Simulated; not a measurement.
# Magnons of Cr₂HgS₄

Cr₂HgS₄ in the cubic space group Fd3̄m; a = 10.300 Å. Magnons computed with PBE with a Hubbard term (U − J = 3.5 eV on Cr, a chosen value on which the result depends), from exchange couplings between the atomic moments.

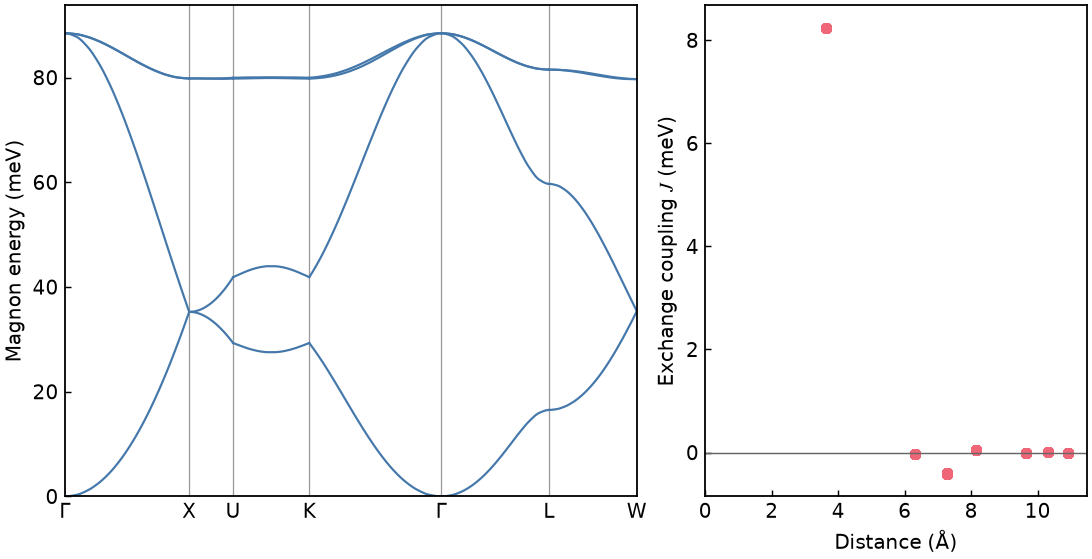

The order computed is ferromagnetic, with moments of 2.96 μB on Cr. Of the magnetic orders that were compared for this material it has the lowest energy; the real crystal may still order differently. Four branches, one for each magnetic atom of the cell, reach up to 88.5 meV, at Γ. From Γ towards X the lowest branch starts as the square of the wavevector, as it should in a ferromagnet; the stiffness in that direction is about 92 meV Å². The right-hand panel shows the strongest couplings. The largest, 8.2 meV between Cr atoms 3.64 Å apart, favours parallel moments. Energies are minus the sum of J e·e′ over all pairs, each counted twice, with unit vectors e. The calculation knows no magnetic anisotropy, which would open a small gap at Γ.

The run (SCF, exchange couplings and bands, from a saved state, PBE+U, spin-polarised, Cr2HgS4, 14 atoms, k-mesh 6×6×6, cutoff 420 eV) took 22 min on 4 threads of Arm Neoverse V1, shared host. The earlier runs whose files it reads are not counted.
